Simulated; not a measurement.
## MoSe2 (P6_3/mmc): pressure against volume, fitted and tested on a withheld row

The database entry behind the starting cell has ideal inner coordinates that were not refined, so it need not match the best structure at ambient conditions.

System: MoSe2 (P6_3/mmc), 4 Se and 2 Mo in the cell. From the study “Phonons of MoSe2 (P6_3/mmc) against volume”.

Method: DFT PBE+D3(BJ), scalar-relativistic, plane waves, PAW; PAW set soft_1. Settings shared by all rows: cutoff 420 eV. Only the zone centre was solved, so an instability at another wavevector cannot show here.

Each row is one cell with its response, relaxed at fixed volume as far as symmetry leaves anything free; energies are extrapolated to zero smearing, and E0 is that at rest; the axis is the Cartesian z axis of the cell; shape and atoms are relaxed in each cell where symmetry leaves them free.

The table, with one value held back:

```
volume (Å³/atom)  pressure (GPa)
          17.758           8.022
          18.153           5.820
          18.548           3.944
          18.942           2.362
          19.337           1.053
          19.534               ?
          19.732          -0.004
          20.126          -0.841
          20.521          -1.471
          20.915          -1.918
```

**Question.** What pressure should the row at volume = 19.534 Å³/atom hold? Fit a suitable law to the other rows.

**Law.** The bulk modulus is B = −dP/d ln V, and it changes with volume, so the pressure is fitted as a parabola in u = ln(V/19.534). In symbols, P = c0 + c1 u + c2 u², with pressure in GPa.

**Fit.** Least squares on 9 rows gives c0 = 0.48664, c1 = -53.1999 and c2 = 268.795.

```
volume (Å³/atom)          u  computed      fit  computed − fit
          17.758   -0.09532     8.022   7.9999          0.0221
          18.153  -0.073321     5.820   5.8323         -0.0123
          18.548  -0.051795     3.944   3.9632         -0.0192
          18.942  -0.030775     2.362   2.3784         -0.0164
          19.337  -0.010136     1.053   1.0535         -0.0005
          19.732   0.010085    -0.004  -0.0225          0.0185
          20.126   0.029856    -0.841  -0.8621          0.0211
          20.521   0.049292    -1.471  -1.4826          0.0116
          20.915    0.06831    -1.918  -1.8932         -0.0248
```

At V = 19.534, where u = 0, the slope gives B = −dP/d ln V = 53.2 GPa. The fit crosses zero pressure at u = 0.00961, V = 19.72 Å³/atom.

**Prediction.** At volume = 19.534 Å³/atom, u = 0, so the law predicts 0.4866 GPa. The computed value is 0.492 GPa, 0.0054 above the prediction. The row lies between fitted rows, so this is an interpolation. The miss is smaller than the rms residual of the fit, 0.0177.

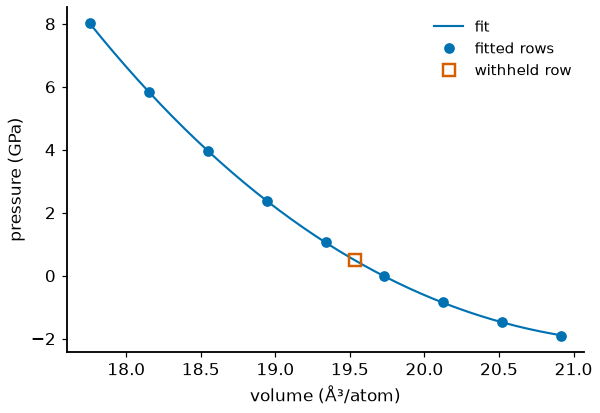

The rows, the fitted law and the withheld row.

Wall times in the study that this comes from, which may hold more runs than are used here (PBE+D3(BJ), MoSe2, 6 atoms, cutoff 420 eV), all on 4 threads of Intel Xeon Platinum 8488C (Sapphire Rapids), shared host:

| run | k-mesh | runs | wall time |
| --- | --- | --- | --- |
| cell relaxation | 9×9×2 | 2 | 9.9 to 13 s each |
| cell relaxation | 12×12×3 | 10 | 5.7 to 22 s each |
| DFPT phonons and Raman tensors | 12×12×3 | 1 | 18 min |
| DFPT phonons | 12×12×3 | 9 | 2.4 to 3.1 min each |

[Logs are printed without paths, hosts, clocks, repeated set-up lines and the standing remarks that a program may print on its own settings, such as how far it seeks lower states.]

[Hosts, paths, dates, database ids (printed as entryN), source tags and the programs' standing remarks are cut or masked in the printed files.]
